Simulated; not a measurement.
# Molecular dynamics of AlH₅S

AlH₅S, computed with UKS r2SCAN/def2-SVP.

The geometry comes from this level: PBE0-D4/def2-TZVP. Figures and captions count atoms from 1; the log counts them from 0 in places.

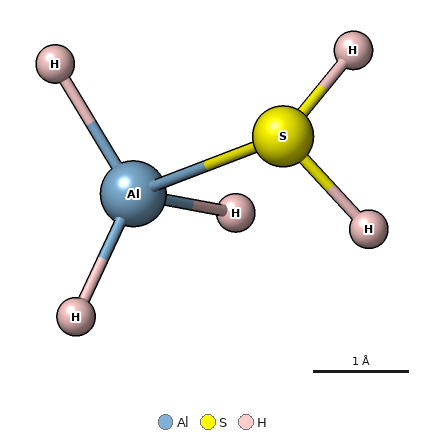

**Figure 1.** The structure as given in the input (ball-and-stick view, seen at a tilt). Sticks mark near contacts. Bond lengths as drawn: Al–H 1.60 Å, Al–S 2.53 Å and H–S 1.34 Å.

**Key numbers**

| quantity | value |
| --- | --- |
| outcome | finished |
| mean temperature over the second half | 453 K |
| trajectory | 20 steps, 10 fs |
| ensemble | nvt_langevin |
| temperature in the input | 700 K |
| time step | 0.5 fs |
| potential energy (last step) | −17506.0628 eV |
| SCF solution under orbital rotations (last step) | stable |
| largest force (length of the vector) (last step) | 2.247 eV/Å |
| dipole moment (last step) | 4.11 D |
| hardware | 4 threads of Arm Neoverse V1, 23 GiB of memory available, shared host |
| wall time | 28 s (CPU time 1.8 min) |
| peak memory | 0.16 GiB |

So short a trajectory is not equilibrated. The logged temperature at the start can lie below the typed one, since it is counted over all degrees of freedom. The temperature stays far from the 700 K of the thermostat over the second half: the run isn't equilibrated.

**The input**
```yaml
crystal:
  periodic: [false, false, false]
  atoms:
    - {symbol: Al, position_ang: [-0.613996, -0.748953, -0.513778]}
    - {symbol: S, position_ang: [0.625006, 0.694468, 1.161525]}
    - {symbol: H, position_ang: [0.050613, -2.123604, -0.051252]}
    - {symbol: H, position_ang: [-2.072172, -0.374631, 0.014401]}
    - {symbol: H, position_ang: [-0.091162, -0.063930, -1.857996]}
    - {symbol: H, position_ang: [0.328684, 1.890979, 0.625504]}
    - {symbol: H, position_ang: [1.834326, 0.657670, 0.575895]}
basis:
  gaussian: {orbitals: def2-SVP}
magnetization: {spin_polarized: true, initial_magnetization: 0}
hamiltonian: {xc: {name: r2SCAN}}
md: {timestep: 0.5 fs, n_steps: 20, ensemble: nvt_langevin, temperature: 700, initial_velocities: maxwell_boltzmann, friction: 0.01, seed: 297}
```

Launched with:
```bash
dft run in.yaml --threads 4 --pin off --events-out ev --progress --plain --max-ram 10444MiB
```

**Log**
```
Functional definition: r2SCAN
  name "r2SCAN"
  cite "Furness, Kaplan, Ning, Perdew & Sun, J. Phys. Chem. Lett. 11, 8208 (2020) doi:10.1021/acs.jpclett.0c02405"
  cite "Furness, Kaplan, Ning, Perdew & Sun, J. Phys. Chem. Lett. 11, 9248 (2020) doi:10.1021/acs.jpclett.0c03077"
  parent r2scan
  parameter k0 = 0.174
  parameter k1 = 0.065
  parameter a1 = 4.9479
  exchange = r2scan_x(k0 = k0, k1 = k1, a1 = a1)
  correlation = r2scan_c
688 factors; their error is unknown
mean field evaluation 1: about -17505.4312 eV, gradient 9.2e0 eV
mean field evaluation 2: about -17506.1203 eV, gradient 3.6e0 eV
mean field evaluation 4: about -17506.2547 eV, gradient 1.6e-1 eV
mean field evaluation 8: about -17506.2172 eV, gradient 1.3e-2 eV
mean field -17506.21716906 eV, -643.3416148228 hartree, gradient 5.6e-5 eV, S^2 0.000000; 0 other end points of the search recorded, 0 dependent functions left out
the calculation of the forces begins
reference -17506.21718153 eV, -643.3416152810 hartree; 17, 17 occupied and 44, 44 virtual orbitals, 688 factors
md step     0: t =     0.00 fs  T =   600.0 K  F+E_penalty+E_count = -17506.21716906 eV  E_kin = 0.542892 eV  (25 SCF iters)
these checks for a lower state are left out or cut short: starts, cluster_reference, orbital_swaps, neighbouring_geometries, increment
688 factors; their error is unknown
mean field evaluation 16: about -17506.2106 eV, gradient 4.3e-2 eV
mean field -17506.21062197 eV, -643.3413742218 hartree, gradient 2.6e-5 eV, S^2 0.000000; 0 other end points of the search recorded, 0 dependent functions left out
[... from here on the field's lines of each further geometry are left out, up to the last ...]
md step     1: t =     0.50 fs  T =   592.5 K  F+E_penalty+E_count = -17506.21062197 eV  E_kin = 0.536082 eV  (28 SCF iters)
md step     2: t =     1.00 fs  T =   548.8 K  F+E_penalty+E_count = -17506.18916758 eV  E_kin = 0.496551 eV  (28 SCF iters)
md step     3: t =     1.50 fs  T =   557.4 K  F+E_penalty+E_count = -17506.15935709 eV  E_kin = 0.504378 eV  (28 SCF iters)
md step     4: t =     2.00 fs  T =   521.9 K  F+E_penalty+E_count = -17506.12856518 eV  E_kin = 0.472243 eV  (28 SCF iters)
md step     5: t =     2.50 fs  T =   497.0 K  F+E_penalty+E_count = -17506.10257000 eV  E_kin = 0.449711 eV  (29 SCF iters)
md step     6: t =     3.00 fs  T =   477.8 K  F+E_penalty+E_count = -17506.08628572 eV  E_kin = 0.432327 eV  (28 SCF iters)
md step     7: t =     3.50 fs  T =   488.7 K  F+E_penalty+E_count = -17506.08396471 eV  E_kin = 0.442144 eV  (30 SCF iters)
md step     8: t =     4.00 fs  T =   544.9 K  F+E_penalty+E_count = -17506.09568980 eV  E_kin = 0.493070 eV  (29 SCF iters)
md step     9: t =     4.50 fs  T =   546.9 K  F+E_penalty+E_count = -17506.11381223 eV  E_kin = 0.494874 eV  (29 SCF iters)
md step    10: t =     5.00 fs  T =   567.9 K  F+E_penalty+E_count = -17506.12978609 eV  E_kin = 0.513833 eV  (28 SCF iters)
md step    11: t =     5.50 fs  T =   552.5 K  F+E_penalty+E_count = -17506.14145199 eV  E_kin = 0.499948 eV  (28 SCF iters)
md step    12: t =     6.00 fs  T =   557.5 K  F+E_penalty+E_count = -17506.14922975 eV  E_kin = 0.504418 eV  (28 SCF iters)
md step    13: t =     6.50 fs  T =   525.7 K  F+E_penalty+E_count = -17506.15126162 eV  E_kin = 0.475658 eV  (28 SCF iters)
md step    14: t =     7.00 fs  T =   475.7 K  F+E_penalty+E_count = -17506.14739982 eV  E_kin = 0.430401 eV  (28 SCF iters)
md step    15: t =     7.50 fs  T =   437.4 K  F+E_penalty+E_count = -17506.13622265 eV  E_kin = 0.395795 eV  (29 SCF iters)
md step    16: t =     8.00 fs  T =   400.0 K  F+E_penalty+E_count = -17506.11935826 eV  E_kin = 0.361950 eV  (28 SCF iters)
md step    17: t =     8.50 fs  T =   384.6 K  F+E_penalty+E_count = -17506.10060595 eV  E_kin = 0.348006 eV  (26 SCF iters)
md step    18: t =     9.00 fs  T =   395.9 K  F+E_penalty+E_count = -17506.08122421 eV  E_kin = 0.358238 eV  (29 SCF iters)
md step    19: t =     9.50 fs  T =   353.7 K  F+E_penalty+E_count = -17506.06629527 eV  E_kin = 0.319996 eV  (28 SCF iters)
the calculation of the forces begins
reference -17506.06282111 eV, -643.3359426401 hartree; 17, 17 occupied and 44, 44 virtual orbitals, 688 factors
688 factors; their error is unknown
mean field -17506.06280847 eV, -643.3359421758 hartree, gradient 2.2e-5 eV, S^2 0.000000; 1 other end points of the search recorded, 0 dependent functions left out
the calculation of the forces begins
reference -17506.06282111 eV, -643.3359426401 hartree; 17, 17 occupied and 44, 44 virtual orbitals, 688 factors
md step    20: t =    10.00 fs  T =   329.1 K  F+E_penalty+E_count = -17506.06280847 eV  E_kin = 0.297793 eV  (26 SCF iters)
```

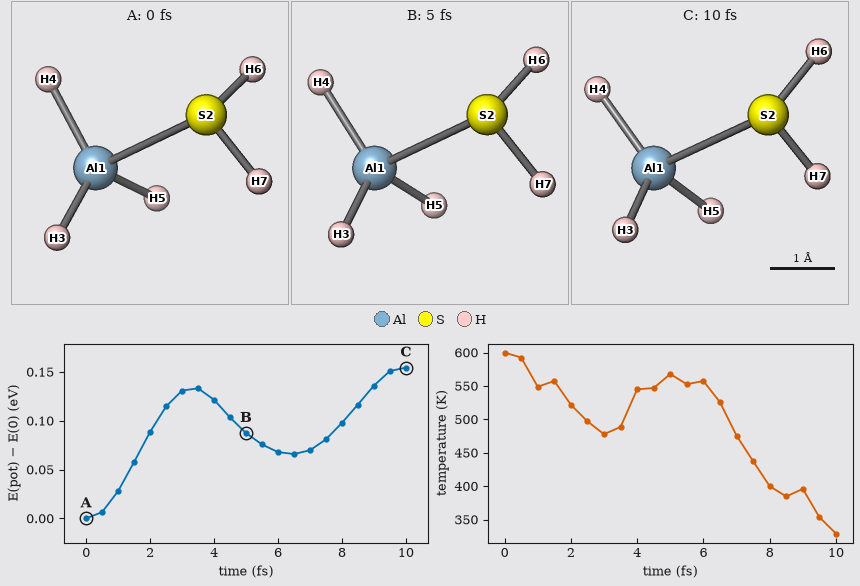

**Figure 2.** Frames of the molecular dynamics (ball-and-stick, seen at a tilt) above the curves, on which the letters mark them. The trajectory kept here has 21 frames over 10 fs. The temperature starts at 600 K, ranges from 329 to 600 K and averages 453 K over the second half. The potential energy ends 0.154 eV above its first value. After an unweighted best fit of the last frame on the first, the root-mean-square displacement is 0.26 Å, and H6 has moved furthest (0.47 Å).

```
Total energy: -17506.06282111 eV, -643.3359426401 hartree
Atom 0 at    -0.619976    -0.781045    -0.565289 Å, force     0.398956    -0.250240    -0.077846 eV/Å
Atom 1 at     0.644858     0.704362     1.194774 Å, force    -1.892388     0.656155     1.018255 eV/Å
Atom 2 at     0.155607    -2.000264     0.138228 Å, force    -0.056695     0.022712    -0.036691 eV/Å
Atom 3 at    -2.156862    -0.578888    -0.303477 Å, force    -0.254308     0.139896     0.154604 eV/Å
Atom 4 at     0.011427    -0.270306    -1.948145 Å, force    -0.004976     0.128096     0.104904 eV/Å
Atom 5 at     0.318923     2.053560     1.055491 Å, force     0.284111    -0.915298    -0.071655 eV/Å
Atom 6 at     1.670704     0.756634     0.411703 Å, force     1.525300     0.218679    -1.091571 eV/Å
Dipole moment:     0.389580     0.690584     0.319483 e Å
```

**Trajectory as extended XYZ (Å, eV, eV/Å), 14 of the 21 frames kept, from step=0 to step=20**
```
7
Properties=species:S:1:pos:R:3:forces:R:3 step=0 time_fs=0.0 energy=-17506.21717 temperature=600.0
Al   -0.6140   -0.7490   -0.5138   -0.0642  -0.0773  -0.0233
S     0.6250    0.6945    1.1615   -0.1099  -0.1443   0.2477
H     0.0506   -2.1236   -0.0513    0.0128  -0.0391  -0.0050
H    -2.0722   -0.3746    0.0144   -0.0414   0.0049  -0.0035
H    -0.0912   -0.0639   -1.8580    0.0151   0.0201  -0.0389
H     0.3287    1.8910    0.6255   -0.0436   0.2305  -0.0840
H     1.8343    0.6577    0.5759    0.2313   0.0052  -0.0928
7
Properties=species:S:1:pos:R:3:forces:R:3 step=2 time_fs=1.0 energy=-17506.18917 temperature=548.8
Al   -0.6150   -0.7519   -0.5186   -0.0876  -0.1221   0.0458
S     0.6249    0.6976    1.1648    0.9211  -0.9377   0.0996
H     0.0651   -2.1188   -0.0284   -0.0380   0.0432  -0.0330
H    -2.0942   -0.3909   -0.0135    0.0755  -0.0112  -0.0368
H    -0.0696   -0.0830   -1.8627   -0.0046   0.0257  -0.0282
H     0.3373    1.8881    0.6818   -0.2283   0.9666  -0.4002
H     1.8555    0.6635    0.5342   -0.6381   0.0355   0.3527
7
Properties=species:S:1:pos:R:3:forces:R:3 step=3 time_fs=1.5 energy=-17506.15936 temperature=557.4
Al   -0.6157   -0.7535   -0.5209   -0.1154  -0.1318   0.0821
S     0.6252    0.6990    1.1665    1.3108  -1.2586   0.0160
H     0.0704   -2.1152   -0.0179   -0.0520   0.0624  -0.0384
H    -2.1056   -0.3998   -0.0275    0.1352  -0.0167  -0.0520
H    -0.0591   -0.0938   -1.8640   -0.0103   0.0360  -0.0355
H     0.3418    1.8897    0.7090   -0.3013   1.2657  -0.5082
H     1.8646    0.6680    0.5151   -0.9670   0.0431   0.5359
7
Properties=species:S:1:pos:R:3:forces:R:3 step=5 time_fs=2.5 energy=-17506.10257 temperature=497.0
Al   -0.6165   -0.7572   -0.5252   -0.1769  -0.1596   0.1598
S     0.6258    0.7017    1.1704    1.7952  -1.5983  -0.1912
H     0.0822   -2.1080    0.0012   -0.0775   0.0968  -0.0434
H    -2.1269   -0.4199   -0.0532    0.2512  -0.0242  -0.0806
H    -0.0393   -0.1188   -1.8665   -0.0174   0.0668  -0.0622
H     0.3493    1.9018    0.7619   -0.3706   1.5688  -0.5853
H     1.8759    0.6785    0.4822   -1.4040   0.0497   0.8028
7
Properties=species:S:1:pos:R:3:forces:R:3 step=6 time_fs=3.0 energy=-17506.08629 temperature=477.8
Al   -0.6167   -0.7593   -0.5277   -0.2007  -0.1781   0.1987
S     0.6261    0.7027    1.1725    1.8905  -1.6146  -0.2999
H     0.0881   -2.1036    0.0097   -0.0831   0.1026  -0.0411
H    -2.1352   -0.4315   -0.0665    0.2845  -0.0212  -0.0859
H    -0.0318   -0.1327   -1.8682   -0.0123   0.0899  -0.0875
H     0.3504    1.9110    0.7867   -0.3618   1.5627  -0.5668
H     1.8766    0.6822    0.4689   -1.5172   0.0587   0.8824
7
Properties=species:S:1:pos:R:3:forces:R:3 step=8 time_fs=4.0 energy=-17506.09569 temperature=544.9
Al   -0.6175   -0.7634   -0.5324   -0.2474  -0.1692   0.2346
S     0.6277    0.7043    1.1762    1.7736  -1.2209  -0.5186
H     0.0992   -2.0884    0.0269   -0.0649   0.0635  -0.0191
H    -2.1489   -0.4569   -0.0929    0.3190  -0.0072  -0.0835
H    -0.0234   -0.1600   -1.8749    0.0002   0.1287  -0.1245
H     0.3474    1.9400    0.8351   -0.2509   1.1360  -0.4118
H     1.8666    0.6935    0.4490   -1.5296   0.0691   0.9229
7
Properties=species:S:1:pos:R:3:forces:R:3 step=9 time_fs=4.5 energy=-17506.11381 temperature=546.9
Al   -0.6178   -0.7655   -0.5347   -0.2607  -0.1445   0.2222
S     0.6288    0.7048    1.1780    1.5920  -0.8532  -0.6033
H     0.1035   -2.0790    0.0350   -0.0416   0.0228   0.0015
H    -2.1543   -0.4711   -0.1088    0.3137   0.0054  -0.0719
H    -0.0204   -0.1726   -1.8791    0.0061   0.1425  -0.1335
H     0.3446    1.9591    0.8589   -0.1603   0.7585  -0.3039
H     1.8575    0.7012    0.4434   -1.4492   0.0685   0.8889
7
Properties=species:S:1:pos:R:3:forces:R:3 step=11 time_fs=5.5 energy=-17506.14145 temperature=552.5
Al   -0.6180   -0.7692   -0.5400   -0.2972  -0.1043   0.2036
S     0.6312    0.7047    1.1815    1.1088  -0.0274  -0.6919
H     0.1126   -2.0583    0.0532    0.0039  -0.0553   0.0406
H    -2.1642   -0.4971   -0.1431    0.3015   0.0270  -0.0443
H    -0.0187   -0.1996   -1.8905    0.0292   0.1727  -0.1554
H     0.3383    1.9993    0.9004    0.0336  -0.0749  -0.1084
H     1.8330    0.7165    0.4346   -1.1797   0.0622   0.7559
7
Properties=species:S:1:pos:R:3:forces:R:3 step=12 time_fs=6.0 energy=-17506.14923 temperature=557.5
Al   -0.6180   -0.7706   -0.5428   -0.2990  -0.0730   0.1715
S     0.6325    0.7042    1.1832    0.7782   0.3632  -0.6502
H     0.1180   -2.0460    0.0632    0.0284  -0.0990   0.0599
H    -2.1676   -0.5090   -0.1616    0.2816   0.0371  -0.0260
H    -0.0182   -0.2107   -1.8974    0.0356   0.1775  -0.1482
H     0.3352    2.0190    0.9186    0.1249  -0.4678  -0.0334
H     1.8164    0.7230    0.4330   -0.9496   0.0620   0.6264
7
Properties=species:S:1:pos:R:3:forces:R:3 step=14 time_fs=7.0 energy=-17506.14740 temperature=475.7
Al   -0.6181   -0.7735   -0.5484   -0.2479  -0.0241   0.0873
S     0.6359    0.7037    1.1857   -0.0678   0.8658  -0.3119
H     0.1277   -2.0243    0.0822    0.0659  -0.1616   0.0852
H    -2.1713   -0.5330   -0.1984    0.2106   0.0606   0.0131
H    -0.0131   -0.2258   -1.9093    0.0336   0.1707  -0.1059
H     0.3279    2.0488    0.9551    0.2642  -1.0015   0.0333
H     1.7750    0.7318    0.4333   -0.2587   0.0902   0.1988
7
Properties=species:S:1:pos:R:3:forces:R:3 step=15 time_fs=7.5 energy=-17506.13622 temperature=437.4
Al   -0.6182   -0.7751   -0.5514   -0.1991  -0.0227   0.0552
S     0.6378    0.7036    1.1870   -0.5412   0.9871  -0.0491
H     0.1312   -2.0174    0.0910    0.0713  -0.1670   0.0840
H    -2.1716   -0.5437   -0.2150    0.1670   0.0727   0.0298
H    -0.0089   -0.2314   -1.9145    0.0286   0.1637  -0.0784
H     0.3241    2.0577    0.9724    0.3079  -1.1457   0.0379
H     1.7527    0.7360    0.4339    0.1653   0.1121  -0.0796
7
Properties=species:S:1:pos:R:3:forces:R:3 step=17 time_fs=8.5 energy=-17506.10061 temperature=384.6
Al   -0.6188   -0.7779   -0.5571   -0.0272  -0.0744   0.0060
S     0.6410    0.7037    1.1898   -1.3670   1.0203   0.5057
H     0.1388   -2.0080    0.1092    0.0475  -0.1267   0.0566
H    -2.1683   -0.5600   -0.2501    0.0317   0.0971   0.0747
H    -0.0006   -0.2436   -1.9246    0.0230   0.1518  -0.0257
H     0.3203    2.0653    1.0071    0.3407  -1.2278   0.0112
H     1.7118    0.7440    0.4304    0.9513   0.1598  -0.6284
7
Properties=species:S:1:pos:R:3:forces:R:3 step=18 time_fs=9.0 energy=-17506.08122 temperature=395.9
Al   -0.6192   -0.7790   -0.5599    0.1007  -0.1225  -0.0232
S     0.6425    0.7040    1.1914   -1.6896   0.9394   0.7658
H     0.1430   -2.0046    0.1182    0.0254  -0.0916   0.0356
H    -2.1643   -0.5674   -0.2682   -0.0679   0.1136   0.1030
H     0.0030   -0.2524   -1.9316    0.0188   0.1473   0.0081
H     0.3198    2.0640    1.0238    0.3355  -1.1720  -0.0152
H     1.6938    0.7466    0.4260    1.2771   0.1859  -0.8741
7
Properties=species:S:1:pos:R:3:forces:R:3 step=20 time_fs=10.0 energy=-17506.06281 temperature=329.1
Al   -0.6200   -0.7810   -0.5653    0.3990  -0.2502  -0.0778
S     0.6449    0.7044    1.1948   -1.8924   0.6562   1.0183
H     0.1556   -2.0003    0.1382   -0.0567   0.0227  -0.0367
H    -2.1569   -0.5789   -0.3035   -0.2543   0.1399   0.1546
H     0.0114   -0.2703   -1.9481   -0.0050   0.1281   0.1049
H     0.3189    2.0536    1.0555    0.2841  -0.9153  -0.0717
H     1.6707    0.7566    0.4117    1.5253   0.2187  -1.0916
```

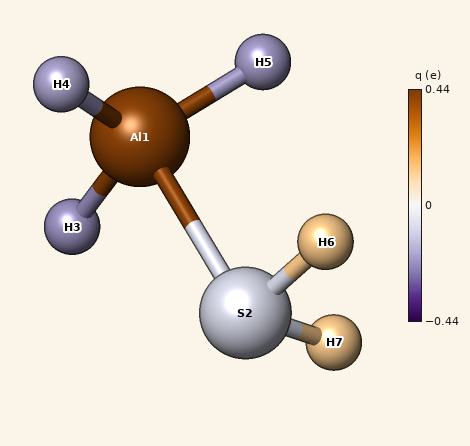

**Figure 3.** Mulliken charges, as the colour of each atom (ball-and-stick view, seen at a tilt; atoms are numbered from 1 in the order of the input). By element: Al +0.42, S −0.08 and H −0.21 to +0.13 e.
